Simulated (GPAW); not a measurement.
# NaHF₂: electron bands

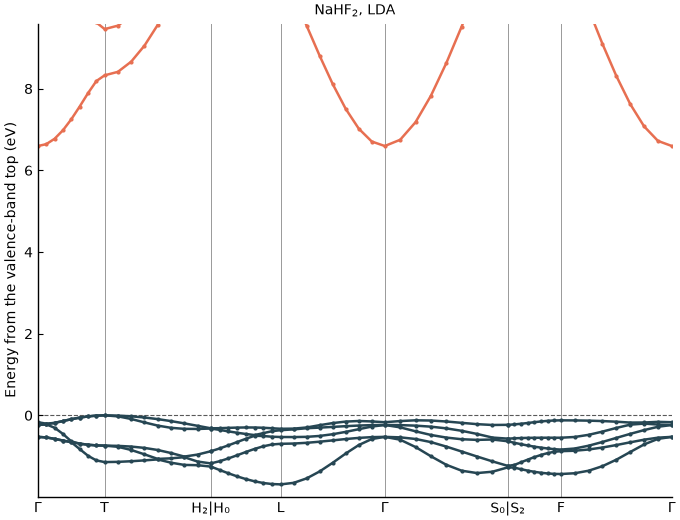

NaHF₂ (space group R3̄m, No. 166), a = 3.474 Å and c = 13.750 Å. The bands below were computed with LDA in GPAW (a plane-wave cutoff of 600 eV). Dots are the computed points. Zero is the top of the valence band.

On the lines shown, the highest filled state is at T, the lowest empty one at Γ. That makes an indirect gap of 6.60 eV. Vertical transitions start at 6.76 eV, at Γ. The top valence bands (5 of them) reach down to −1.7 eV. LDA as a rule gives too small a gap, so the measured one is probably larger.

Wall times in the study that this comes from, which may hold more runs than are used here (GPAW, LDA, NaHF2, 4 atoms, cutoff 600 eV), all on 4 MPI ranks of Arm Neoverse V2, shared host:

| run | k-mesh | wall time |
| --- | --- | --- |
| SCF | 8×8×8 | 15 s |
| bands | – | 12 s |

Each time is that of one step. Some steps read the files of earlier runs, which need not all be listed here.
